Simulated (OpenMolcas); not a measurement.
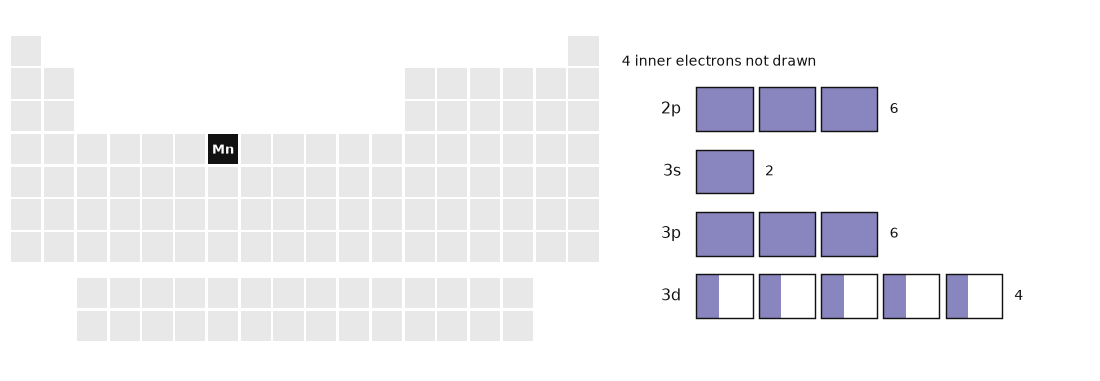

Fig. 1: Left, the place of manganese in the periodic table; right, the outer shells of the leading configuration of the lowest level: a box for each of the 2l + 1 orbitals, shaded by the share of the shell that is filled, with the electron count at the right.

## Multiconfigurational calculation, with input and output: Mn³⁺

System: Mn³⁺, among 4 point charges of −1 e at 2.09 Å, tetrahedron (Td), whose field is part of the energies.
Method: state-averaged SS-CASPT2, IPEA shift 0.25, imaginary shift 0.1 hartree, closed shells 3s 3p correlated, active space 4 electrons in the shell 3d, basis ANO-RCC-VDZP, DKH2 scalar Hamiltonian, spin-orbit coupling by RASSI with atomic mean-field integrals (OpenMolcas).

The input:
```
&GATEWAY
Coord
1

Mn 0.0 0.0 0.0
Basis=ANO-RCC-VDZP
Group=NoSym
NoMove
AngMom=0.0 0.0 0.0
AMFI
XField
4 Angstrom 0
1.206662 1.206662 1.206662 -1.000000
1.206662 -1.206662 -1.206662 -1.000000
-1.206662 1.206662 -1.206662 -1.000000
-1.206662 -1.206662 1.206662 -1.000000
&SEWARD
&RASSCF
FileOrb=start.orb
Symmetry=1
Spin=5
nActEl=4 0 0
Inactive=9
Ras2=5
CIRoot=5 5 1
SDav=5
CIMx=300
Iter=120 100
PrWF=0.3
OrbListing=Nothing
MaxOrb=0
>>> COPY $Project.JobIph JOB001
&RASSCF
FileOrb=start.orb
Symmetry=1
Spin=3
nActEl=4 0 0
Inactive=9
Ras2=5
CIRoot=45 45 1
SDav=45
CIMx=300
Iter=120 100
PrWF=0.3
OrbListing=Nothing
MaxOrb=0
>>> COPY $Project.JobIph JOB002
&RASSCF
FileOrb=start.orb
Symmetry=1
Spin=1
nActEl=4 0 0
Inactive=9
Ras2=5
CIRoot=50 50 1
SDav=50
CIMx=300
Iter=120 100
PrWF=0.3
OrbListing=Nothing
MaxOrb=0
>>> COPY $Project.JobIph JOB003
&RASSI
NrOfJobIphs=3 5 45 50
1 2 3 4 5
1 2 3 4 5 6 7 8 9 10 11 12 13 14 15 16 17 18 19 20 21 22 23 24 25 26 27
28 29 30 31 32 33 34 35 36 37 38 39 40 41 42 43 44 45
1 2 3 4 5 6 7 8 9 10 11 12 13 14 15 16 17 18 19 20 21 22 23 24 25 26 27
28 29 30 31 32 33 34 35 36 37 38 39 40 41 42 43 44 45 46 47 48 49 50
IphNames
JOB001
JOB002
JOB003
EJob
SpinOrbit
DIPRint=1.0
SOCoupling=1000.0
Subsets=2
Property=9
'ANGMOM' 1 'ANGMOM' 2 'ANGMOM' 3 'MLTPL  1' 1 'MLTPL  1' 2 'MLTPL  1' 3
'AMFI' 1 'AMFI' 2 'AMFI' 3
SOProperty=3
'ANGMOM' 1 'ANGMOM' 2 'ANGMOM' 3
>>> COPY JOB001 $Project.JobIph
&CASPT2
Multistate=5 1 2 3 4 5
NoMult
Frozen=5
IPEA=0.25
Imaginary=0.1
MaxIter=60
WThr=0.0 0.3 0.05
PrWF=0.5
NoMix
>>> COPY JOB002 $Project.JobIph
&CASPT2
Multistate=45 1 2 3 4 5 6 7 8 9 10 11 12 13 14 15 16 17 18 19 20 21 22
23 24 25 26 27 28 29 30 31 32 33 34 35 36 37 38 39 40 41 42 43 44 45
NoMult
Frozen=5
IPEA=0.25
Imaginary=0.1
MaxIter=60
WThr=0.0 0.3 0.05
PrWF=0.5
NoMix
>>> COPY JOB003 $Project.JobIph
&CASPT2
Multistate=50 1 2 3 4 5 6 7 8 9 10 11 12 13 14 15 16 17 18 19 20 21 22
23 24 25 26 27 28 29 30 31 32 33 34 35 36 37 38 39 40 41 42 43 44 45 46
47 48 49 50
NoMult
Frozen=5
IPEA=0.25
Imaginary=0.1
MaxIter=60
WThr=0.0 0.3 0.05
PrWF=0.5
NoMix
```

The file start.orb holds starting orbitals from an earlier step. A driver script formed the levels outside the program, from RASSI's spin-orbit matrix and the CASPT2 energies (for multi-state variants, the effective Hamiltonian), averaged over the components of each term or state. The log and the time are those of the CASPT2 step.

Run as:
```bash
OMP_NUM_THREADS=1 MOLCAS_MEM=1689 MOLCAS_PROJECT=a pymolcas a.inp > a.log  # once for each step of the input, in one work folder
```

The program's output (extracts):
```
--- CASPT2 ---
Orbital specifications:
      -----------------------

      Symmetry species                           1
                                                 a
      Frozen orbitals                            5
      Inactive orbitals                          4
      Active orbitals                            5
      Secondary orbitals                        20
      Deleted orbitals                           0
      Number of basis functions                 34
Type of calculation                        SS-CASPT2
      Fock operator                              state-specific
      IPEA shift                                 0.25
      Real shift                                 0.00
      Imaginary shift                            0.10
      The input orbitals will be transformed to quasi-canonical
Reference energy:       -1158.4431415187
      E2 (Non-variational):      -0.2597394593
      Shift correction:          -0.0000723605
      E2 (Variational):          -0.2598118199
      Total energy:           -1158.7029533385
      Residual norm:              0.0000002635
      Reference weight:           0.96121
      Contributions to the CASPT2 correlation energy
      Active & Virtual Only:         -0.0319173377
      One Inactive Excited:          -0.1269429458
      Two Inactive Excited:          -0.1008791759
Reference energy:       -1158.4431415187
      E2 (Non-variational):      -0.2597330127
      Shift correction:          -0.0000723539
      E2 (Variational):          -0.2598053666
      Total energy:           -1158.7029468852
      Residual norm:              0.0000002638
      Reference weight:           0.96121
      Contributions to the CASPT2 correlation energy
      Active & Virtual Only:         -0.0319168642
      One Inactive Excited:          -0.1269368398
      Two Inactive Excited:          -0.1008793087
::    CASPT2 Root  1     Total energy:  -1158.70295334
::    CASPT2 Root  2     Total energy:  -1158.70294689
::    CASPT2 Root  3     Total energy:  -1158.70285767
::    CASPT2 Root  4     Total energy:  -1158.69890816
::    CASPT2 Root  5     Total energy:  -1158.69884111
--- CASPT2 ---
Orbital specifications:
      -----------------------

      Symmetry species                           1
                                                 a
      Frozen orbitals                            5
      Inactive orbitals                          4
      Active orbitals                            5
      Secondary orbitals                        20
      Deleted orbitals                           0
      Number of basis functions                 34
Type of calculation                        SS-CASPT2
      Fock operator                              state-specific
      IPEA shift                                 0.25
      Real shift                                 0.00
      Imaginary shift                            0.10
      The input orbitals will be transformed to quasi-canonical
Reference energy:       -1158.3373783263
      E2 (Non-variational):      -0.2629652300
      Shift correction:          -0.0000815089
      E2 (Variational):          -0.2630467389
      Total energy:           -1158.6004250652
      Residual norm:              0.0000009051
      Reference weight:           0.95988
      Contributions to the CASPT2 correlation energy
      Active & Virtual Only:         -0.0315618634
      One Inactive Excited:          -0.1351903655
      Two Inactive Excited:          -0.0962130011
Reference energy:       -1158.3373783263
      E2 (Non-variational):      -0.2629775982
      Shift correction:          -0.0000813689
      E2 (Variational):          -0.2630589671
      Total energy:           -1158.6004372934
      Residual norm:              0.0000008969
      Reference weight:           0.95989
      Contributions to the CASPT2 correlation energy
      Active & Virtual Only:         -0.0315611604
      One Inactive Excited:          -0.1351985665
      Two Inactive Excited:          -0.0962178713
::    CASPT2 Root  1     Total energy:  -1158.60042507
::    CASPT2 Root  2     Total energy:  -1158.60043729
::    CASPT2 Root  3     Total energy:  -1158.60044049
::    CASPT2 Root  4     Total energy:  -1158.59951462
::    CASPT2 Root  5     Total energy:  -1158.59960681
::    CASPT2 Root  6     Total energy:  -1158.59968641
::    CASPT2 Root  7     Total energy:  -1158.59853390
::    CASPT2 Root  8     Total energy:  -1158.59852704
::    CASPT2 Root  9     Total energy:  -1158.59854786
::    CASPT2 Root 10     Total energy:  -1158.59761145
::    CASPT2 Root 11     Total energy:  -1158.59794949
::    CASPT2 Root 12     Total energy:  -1158.59991581
::    CASPT2 Root 13     Total energy:  -1158.59994048
::    CASPT2 Root 14     Total energy:  -1158.59994363
::    CASPT2 Root 15     Total energy:  -1158.59277202
::    CASPT2 Root 16     Total energy:  -1158.59286977
::    CASPT2 Root 17     Total energy:  -1158.59289110
::    CASPT2 Root 18     Total energy:  -1158.59287060
::    CASPT2 Root 19     Total energy:  -1158.59281864
::    CASPT2 Root 20     Total energy:  -1158.59301969
::    CASPT2 Root 21     Total energy:  -1158.59141571
::    CASPT2 Root 22     Total energy:  -1158.58129779
::    CASPT2 Root 23     Total energy:  -1158.58130576
::    CASPT2 Root 24     Total energy:  -1158.58126253
::    CASPT2 Root 25     Total energy:  -1158.57875192
::    CASPT2 Root 26     Total energy:  -1158.57868232
::    CASPT2 Root 27     Total energy:  -1158.57761695
::    CASPT2 Root 28     Total energy:  -1158.57762028
::    CASPT2 Root 29     Total energy:  -1158.57789836
::    CASPT2 Root 30     Total energy:  -1158.57722575
--- CASPT2 ---
Orbital specifications:
      -----------------------

      Symmetry species                           1
                                                 a
      Frozen orbitals                            5
      Inactive orbitals                          4
      Active orbitals                            5
      Secondary orbitals                        20
      Deleted orbitals                           0
      Number of basis functions                 34
Type of calculation                        SS-CASPT2
      Fock operator                              state-specific
      IPEA shift                                 0.25
      Real shift                                 0.00
      Imaginary shift                            0.10
      The input orbitals will be transformed to quasi-canonical
Reference energy:       -1158.2860820955
      E2 (Non-variational):      -0.2620851585
      Shift correction:          -0.0000749005
      E2 (Variational):          -0.2621600590
      Total energy:           -1158.5482421545
      Residual norm:              0.0000002749
      Reference weight:           0.96093
      Contributions to the CASPT2 correlation energy
      Active & Virtual Only:         -0.0302557514
      One Inactive Excited:          -0.1378933040
      Two Inactive Excited:          -0.0939361031
Reference energy:       -1158.2849415577
      E2 (Non-variational):      -0.2632516331
      Shift correction:          -0.0000772354
      E2 (Variational):          -0.2633288685
      Total energy:           -1158.5482704262
      Residual norm:              0.0000003928
      Reference weight:           0.96038
      Contributions to the CASPT2 correlation energy
      Active & Virtual Only:         -0.0301650709
      One Inactive Excited:          -0.1395982874
      Two Inactive Excited:          -0.0934882748
::    CASPT2 Root  1     Total energy:  -1158.54824215
::    CASPT2 Root  2     Total energy:  -1158.54827043
::    CASPT2 Root  3     Total energy:  -1158.54817518
::    CASPT2 Root  4     Total energy:  -1158.54825482
::    CASPT2 Root  5     Total energy:  -1158.54850730
::    CASPT2 Root  6     Total energy:  -1158.54854722
::    CASPT2 Root  7     Total energy:  -1158.54852449
::    CASPT2 Root  8     Total energy:  -1158.54733747
::    CASPT2 Root  9     Total energy:  -1158.54627851
::    CASPT2 Root 10     Total energy:  -1158.54646771
::    CASPT2 Root 11     Total energy:  -1158.54628012
::    CASPT2 Root 12     Total energy:  -1158.54601627
::    CASPT2 Root 13     Total energy:  -1158.54591334
::    CASPT2 Root 14     Total energy:  -1158.55496683
::    CASPT2 Root 15     Total energy:  -1158.55426832
::    CASPT2 Root 16     Total energy:  -1158.55564356
::    CASPT2 Root 17     Total energy:  -1158.55431179
::    CASPT2 Root 18     Total energy:  -1158.55323174
::    CASPT2 Root 19     Total energy:  -1158.55356495
::    CASPT2 Root 20     Total energy:  -1158.54891731
::    CASPT2 Root 21     Total energy:  -1158.54893185
::    CASPT2 Root 22     Total energy:  -1158.54888653
::    CASPT2 Root 23     Total energy:  -1158.54276708
::    CASPT2 Root 24     Total energy:  -1158.51251256
::    CASPT2 Root 25     Total energy:  -1158.51238022
::    CASPT2 Root 26     Total energy:  -1158.51231372
::    CASPT2 Root 27     Total energy:  -1158.50822861
::    CASPT2 Root 28     Total energy:  -1158.50796754
::    CASPT2 Root 29     Total energy:  -1158.48590320
::    CASPT2 Root 30     Total energy:  -1158.48453088
```

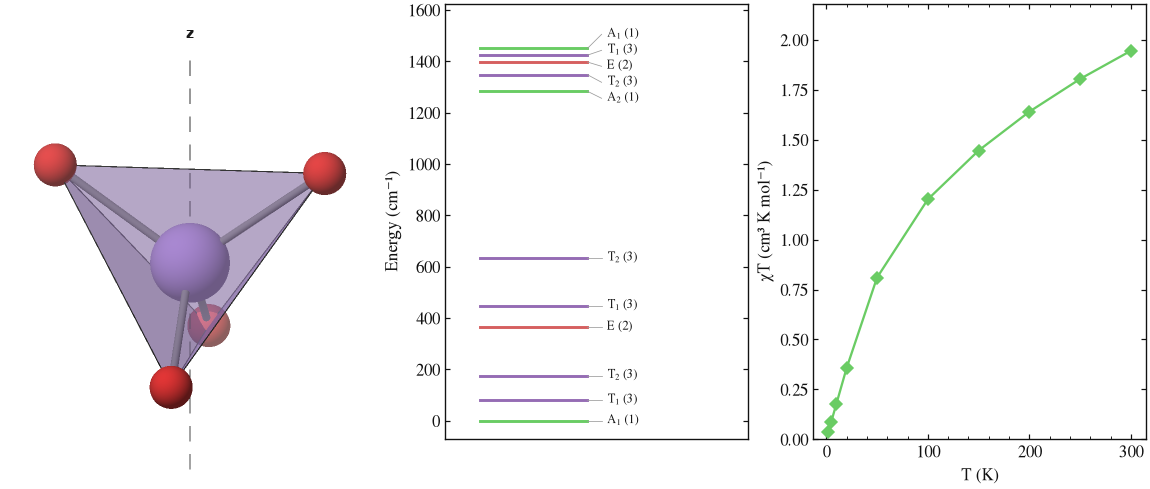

Fig. 2: Mn³⁺ (3d⁴) among 4 point charges of −1 e at 2.09 Å, arranged as: tetrahedron (Td), with its levels and susceptibility. Labels give the representation in O, Td, D4 or D3 as the site allows (double group for half-integer spin) where it could be assigned and, in brackets, the degeneracy; spin-free states, where drawn, share the zero of the spin-orbit levels. Powder susceptibility by Van Vleck's formula. The ground level is A₁, non-degenerate, 100 % from states of spin multiplicity 5. The next level lies at 80 cm⁻¹ (T₁). χT is 0.0355 cm³ K mol⁻¹ at 2 K and 1.95 at 300 K, an effective moment of 3.95 μB.

Summary:

| quantity | value |
| --- | --- |
| outcome | converged; degenerate states are split by up to 302 cm⁻¹ |
| energy of the lowest spin-free term | −1158.70292 hartree |
| energy of the lowest spin-orbit level | −1158.70478 hartree |
| CASPT2 correlation energy | −0.2598 hartree |
| largest spread among components of a term | 301.8 cm⁻¹ |
| lowest reference weight | 0.947 |
| hardware | 1 thread of Arm Neoverse V2, 256 GiB of memory available, shared host |
| wall time | 6.6 s |

Notes:

The components of ¹T1, which symmetry makes degenerate, are split by 302 cm⁻¹ in CASPT2, and those of 12 more by over 50 cm⁻¹. This is an artefact; the levels of such states rest on averages and are uncertain by about as much. To bear in mind: point charges lack covalency, field too small at true ligand charges.
